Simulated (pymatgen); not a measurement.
# What a change of the lattice constants does to the lines of MgMn₂O₄

MgMn₂O₄, monoclinic, space group P2/m (No. 10); a = 5.323 Å, b = 2.877 Å, c = 5.616 Å and β = 93.7° (computed by DFT). Kinematic patterns for Mo Kα radiation (0.7107 Å), computed for this cell and for copies with all axes scaled by −2.0 % and −1.0 %.

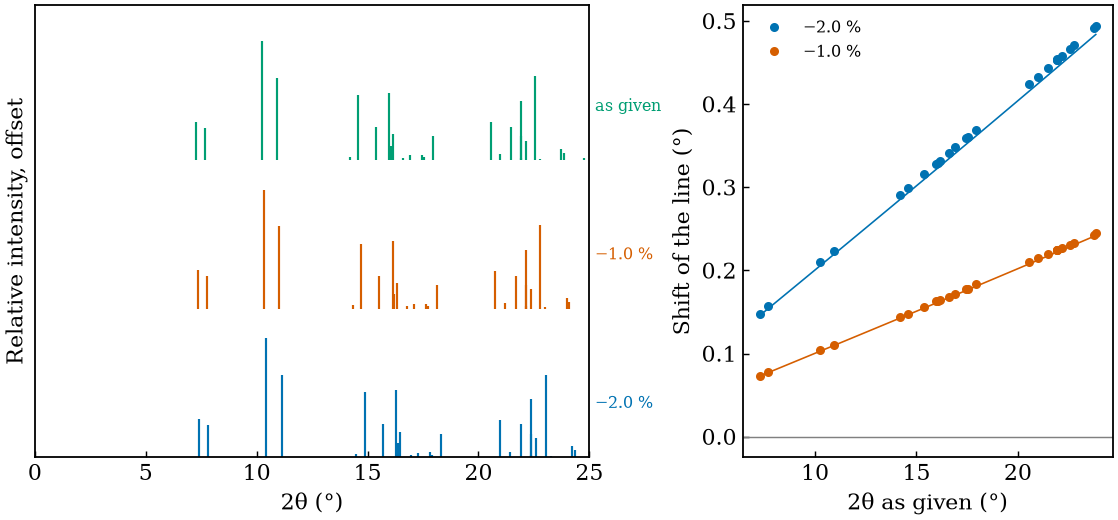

When every axis shrinks by 2.0 %, (001) at 7.27° moves by 0.15° and (301̄) at 23.84° by 0.49°. Differentiating Bragg's law gives Δ(2θ) = −2 tan θ · Δd/d (the curves on the right), so the same strain shifts lines at high angles most. That's why lattice constants are best taken from them. The structure is taken as given: this run doesn't tell whether it is the form that the compound takes at room conditions.

What the underlying runs cost (pymatgen, X-ray powder pattern, MgMn2O4): 3 runs, 1.1 s each, on 1 thread of AMD EPYC 9R45 (Zen 5), shared host.
